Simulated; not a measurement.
# Au (Fm-3m): ballistic conductance, part 3 of 3

Aim: how many channels does Au (Fm-3m) offer at the Fermi level, and how does that depend on direction?

unnamed code; plane-wave DFT, PBE, fully relativistic PAW files, spin-orbit coupling; ballistic transport by layer matching (Landauer), zero bias.

So far, lead conductance per cell (G₀): step 3 (current along the normal of (100)) 0.952.

**6. Current along the normal of (110), with changed settings**

This step: plane-wave DFT, PBE, fully relativistic PAW files, spin-orbit coupling; ballistic transport by layer matching (Landauer), zero bias; changed: scf.lower_state_search = "standard", basis.ecutwfc = "400 eV", hamiltonian.dispersion = "d3bjatm".

System of this step: Au. Symmetry: Fm-3m, No. 225, cubic system. Conventional cell: a = 4.070 Å, b = 4.070 Å, c = 4.070 Å, α = 90.00°, β = 90.00°, γ = 90.00°. Nearest to Au lie 12 Au at 2.88 Å. built on the (1 1 0) plane.

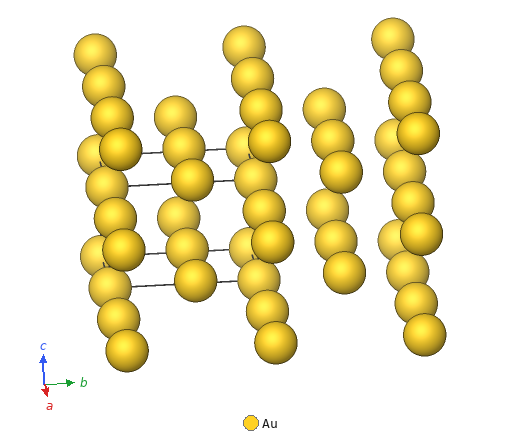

The cell of this step (gold yellow). 3×2×2 cells are drawn. Some periodic images of atoms are drawn too.

File input.yaml:

```yaml
crystal:
  lattice:
    - [2.8779245994, 0.0, 0.0]
    - [0.0, 4.07, 0.0]
    - [0.0, 0.0, 2.8779245994]
  atoms:
    - { symbol: Au, position: [0.0, 0.0, 0.0] }
    - { symbol: Au, position: [0.5, 0.5, 0.5] }
hamiltonian:
  xc: pbe
  pseudopotentials: { kind: paw_fr }
  dispersion: d3bjatm
scf:
  occupations: { method: methfessel_paxton, width: 0.1 }
  lower_state_search: standard
magnetization:
  noncollinear: true
  spin_orbit: true
kpoints:
  mp_grid: { grid: [14, 10, 14] }
output:
  transmission:
    leads: [[0, 0]]
    kmesh: [26, 18]
    e_range: [-0.27, 0.27]
    de: 0.036
basis:
  ecutwfc: "400 eV"
```

On the command line:

```sh
$ dft run input.yaml --threads 2 --pin off --max-ram 4096MiB --backend cpu --events-out ev --progress --plain --runs-dir out
```

Numbers of over 12 decimals in the logs are rounded to 6 here.

What it wrote:

```text
Warning: basis.ecutwfc = 400 eV is below the records' recommended 420 eV, and the density's cutoff is lower with it unless basis.ecutrho_ratio is high enough to keep the records' density cutoff: compare with a run at a higher cutoff
[...]
Crystal: 2 atoms, lattice volume = 33.710 Å³
Basis set: ecut = 400 eV, 633 PW (Γ)
Bands: 46, of which v1, the nominal top of the filled ones, is band 38 counted from 1 (37 counted from 0)
Symmetry: 32 space group operations + 32 with time reversal
[...]
k-points: 216 of 1960
Projection manifold: j_resolved (fully-relativistic pseudo-atomic orbitals)
[...]
SCF iter   1: F=—  HF=-26375.270540 eV  |F-HF|=—  |Δ(HF+E_count)|=         —  Δρ=6.92e-2  dr2=1.76e0  dr2_m=0.00e0 (ungated)  ethr=3.10e-3  |M|=0.00e0 ∫|m|=0.00e0 μB  |m|>n=0.0e0 m-floor=0.0e0 τ_xc=0.0e0  β_m=0.30  ⟨swp⟩=7.0  Hψ=21644  notcnv=0  defer=84
[...]
SCF iter   8: F=-26374.731707 eV  HF=-26374.731707 eV  |F-HF|=6.58e-10  |Δ(HF+E_count)|=   3.03e-8  S|Δr|=    0.00e0  Δρ=3.89e-6  dr2=3.56e-9  dr2_m=0.00e0 (ungated)  ethr=2.63e-10  |M|=0.00e0 ∫|m|=0.00e0 μB  |m|>n=0.0e0 m-floor=0.0e0 τ_xc=0.0e0  ⟨swp⟩=7.6  Hψ=14151  notcnv=0
SCF 1 converged in 8 iterations: F = -26374.731707 eV  dr2 = 3.56e-9
[...]
transmission: 56 of 560 steps passed
transmission: 112 of 560 steps passed
[...]
transmission: 560 of 560 steps passed
SCF converged after 8 iterations
[...]
Magnetization: |M| = 0.0000 μB,  M = (+0.0000, +0.0000, +0.0000) μB
Absolute magnetization: 0.0000 μB (∫|m|)
  site 0: m = (+0.0000, +0.0000, +0.0000) μB, |m| = 0.0000 μB  (R = 1.19 Å)
  site 1: m = (+0.0000, +0.0000, +0.0000) μB, |m| = 0.0000 μB  (R = 1.19 Å)
Free energy (F): -26374.731707 eV
[...]
Internal energy: -26374.731330 eV  (E = F + TS)
E sigma→0 (E₀):  -26374.731613 eV
Entropy (-TS):   -0.000377 eV (-0.189 meV/atom)
Fermi energy:    21.080536 eV
[...]
--- Band table (eV; the first three rows and the last of 216) ---
  k-point 0: bands = [... 34 lower, 18.9562, 18.9562, 19.9790, 19.9790, 21.7244, 21.7244, 26.8908, 26.8908, ... 4 higher]
  k-point 1: bands = [... 34 lower, 18.7780, 18.7780, 19.7680, 19.7680, 22.2745, 22.2745, 26.7498, 26.7498, ... 4 higher]
  k-point 2: bands = [... 34 lower, 18.5224, 18.5224, 19.4869, 19.4869, 23.3992, 23.3992, 26.2934, 26.2934, ... 4 higher]
  k-point 215: bands = [... 34 lower, 19.4037, 19.4037, 25.7630, 25.7630, 25.7630, 25.7630, 26.5614, 26.5614, ... 4 higher]
--- Transmission ---
  basis      : 101 plane waves across, 4 finite elements along
  points     : 140, standing for a mesh of 26 x 18
[...]
crystal 0  : Au2, at the sites [0, 0], period 2.8779 Å: whole cells are its period
[...]
filled         : 17.8 meV over the level at which it is neutral
    channels       : 2.782051e0 of both spins
[...]
slowest decay  : 0.0925 /Å at (0.0769, 0.4444)
```

Wall time 2.8 min (2 threads of AMD EPYC 9R45, shared host); peak memory 0.72 GiB.

Numbers from this step:

```
free energy                                : -26374.7317 eV
energy at zero smearing                    : -26374.7316 eV
Fermi energy                               : 21.08 eV
cell area                                  : 11.71 Å²
ballistic conductance of the lead          : 9.22e14 S/m²
estimated errors of the lead's conductance : 0, 5.3, 0.3 % (band edges, k-mesh, distance from neutral)
lead conductance per cell                  : 1.393 G₀
```

Both spins together. The open channels, zone mean, lead by energy, zero at the Fermi level:

| energy (eV) | open channels, zone mean, lead |
| --- | --- |
| -0.270 | 2.74 |
| -0.234 | 2.74 |
| -0.198 | 2.74 |
| -0.162 | 2.76 |
| -0.126 | 2.75 |
| -0.090 | 2.75 |
| -0.054 | 2.76 |
| -0.018 | 2.76 |
| 0.018 | 2.78 |
| 0.054 | 2.85 |
| 0.090 | 2.83 |
| 0.126 | 2.83 |
| 0.162 | 2.82 |
| 0.198 | 2.80 |
| 0.234 | 2.82 |
| 0.270 | 2.82 |

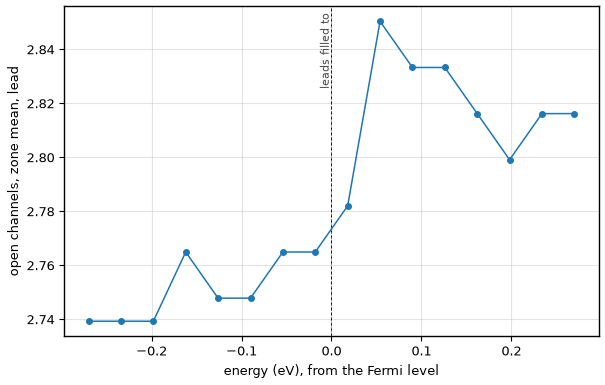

Open channels, zone mean, lead against energy.

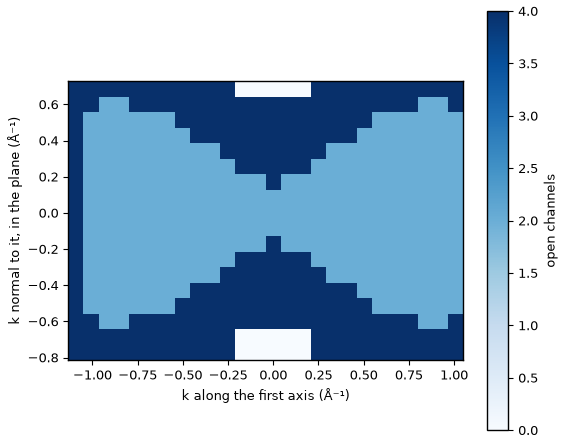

Open channels over k1 and k2. At -0.0180 eV from the Fermi level (the log's summary may quote the solved energy on the other side of it), spin spinor.

Spin spinor, k parallel (0, 0); listed up to 1.5 Å⁻¹. Table of Im kz of the slowest decaying states by energy, zero at the Fermi level:

| energy (eV) | decay 1 (Å⁻¹) | decay 2 (Å⁻¹) | decay 3 (Å⁻¹) | decay 4 (Å⁻¹) |
| --- | --- | --- | --- | --- |
| -0.270 | 0.142 | 0.506 | 0.550 | 0.808 |
| -0.234 | 0.141 | 0.510 | 0.551 | 0.810 |
| -0.198 | 0.140 | 0.513 | 0.551 | 0.812 |
| -0.162 | 0.139 | 0.517 | 0.551 | 0.814 |
| -0.126 | 0.138 | 0.521 | 0.552 | 0.816 |
| -0.090 | 0.136 | 0.524 | 0.552 | 0.818 |
| -0.054 | 0.134 | 0.527 | 0.552 | 0.820 |
| -0.018 | 0.132 | 0.531 | 0.553 | 0.822 |
| 0.018 | 0.130 | 0.534 | 0.553 | 0.824 |
| 0.054 | 0.128 | 0.537 | 0.553 | 0.826 |
| 0.090 | 0.125 | 0.540 | 0.554 | 0.828 |
| 0.126 | 0.122 | 0.543 | 0.554 | 0.830 |
| 0.162 | 0.119 | 0.545 | 0.554 | 0.831 |
| 0.198 | 0.116 | 0.548 | 0.554 | 0.833 |
| 0.234 | 0.112 | 0.551 | 0.554 | 0.835 |
| 0.270 | 0.108 | 0.553 | 0.555 | 0.836 |

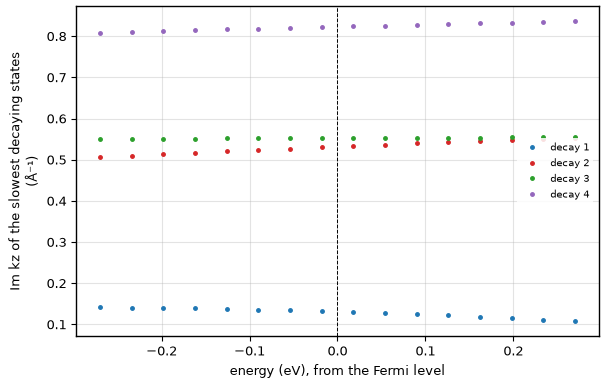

Im kz of the slowest decaying states, plotted against energy.

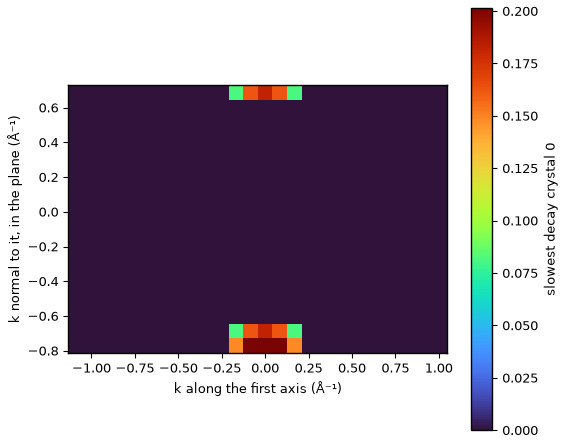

Slowest decay crystal 0 over k1 and k2. At -0.0180 eV from the Fermi level (the log's summary may quote the solved energy on the other side of it), spin spinor.

The ballistic conductance of the lead is unchanged within 0.05 %.

**7. Current along the normal of (110), with changed settings (run 2)**

A repeat with a deliberate mistake in the input, to see how the program answers it.

This step: plane-wave DFT, PBE, fully relativistic PAW files, spin-orbit coupling; ballistic transport by layer matching (Landauer), zero bias; changed: output.transmission.e_range = [1, -1], scf.max_iter = 80.

input.yaml, the sections that differ from step 6:

```yaml
hamiltonian:
  xc: pbe
  pseudopotentials: { kind: paw_fr }
scf:
  occupations: { method: methfessel_paxton, width: 0.1 }
  max_iter: 80
output:
  transmission: { leads: [[0, 0]], kmesh: [26, 18], e_range: [1, -1], de: 0.036 }
# crystal, magnetization, kpoints: as in step 6
# basis: removed
```

What it wrote:

```text
Error: invalid value for `output.transmission.e_range`: [1, -1] eV must be finite with min < max
```

It took 0.06 s on 2 threads; peak memory 0.1 GiB.

The input was rejected at the start.

The program's message: “Error: invalid value for `output.transmission.e_range`: [1, -1] eV must be finite with min < max”

The change that led to it: output.transmission.e_range = [1, -1].

**8. Results**

```yaml
sharvin_conductance_along_the_normal_of_100: 8.9e14 S/m²
sharvin_conductance_along_the_normal_of_110: 9.2e14 S/m²
sharvin_conductance_along_the_normal_of_111: 8.5e14 S/m²
```

Au (Fm-3m) conducts ballistically at 0.85 to 0.92×10¹⁵ S/m², near copper's free-electron value, G0 k_F²/4π = 1.14×10¹⁵ S/m² for k_F = 1.36 Å⁻¹. The mean over these directions is 0.89×10¹⁵ S/m²; for a spherical Fermi surface 3/(4 G/A) would give ρλ = 8.4×10⁻¹⁶ Ω m², and narrow wires want a small ρλ. The best direction conducts 7.9 % more than the worst; with an error estimate of up to 5.3 % on each value, that isn't resolved. A ballistic conductance counts channels; it says nothing of how often electrons scatter.

[Logs are printed without paths, hosts, clocks, repeated set-up lines and the standing remarks that a program may print on its own settings, such as how far it seeks lower states.]

[Hosts, paths, dates, database ids (printed as entryN), source tags and the programs' standing remarks are cut or masked in the printed files.]
